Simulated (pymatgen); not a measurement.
# Simulated X-ray powder pattern of Ti₂CuS₄

Ti₂CuS₄ is cubic, space group Fd3̄m (No. 227). This is a computed pattern, not a measured one: kinematic X-ray intensities for Cu Kα₁ radiation (1.5406 Å) from 10° to 65°, with B factors of 0.4 to 0.5 Å² and neutral spherical atoms. Lines under 1 % of the strongest are left out.

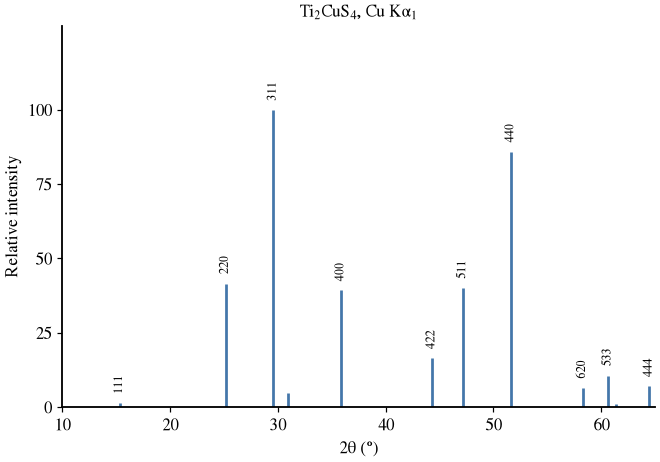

**What d belongs to the highest line, at 2θ = 29.59°?** d = λ / (2 sin θ) = 1.5406 / (2 × sin 14.790°) = 3.018 Å; the planes are (311).

**Where would the line at 51.63° stand with Cr Kα radiation (2.291 Å)?** The spacing stays at 1.769 Å, so sin θ = 2.291 / (2 × 1.769) = 0.6475 and 2θ = 80.7°.

**The line at 51.63° is (440). How long is the edge of the cubic cell?** a = d√32 = 1.769 × 5.657 = 10.01 Å.

**How many lines reach a fifth of the strongest?** Five: at 25.2°, 29.6°, 35.9°, 47.2° and 51.6°.

Run time: 1.3 s on 1 thread of Arm Neoverse V2, shared host (pymatgen, X-ray powder pattern, Ti2CuS4).
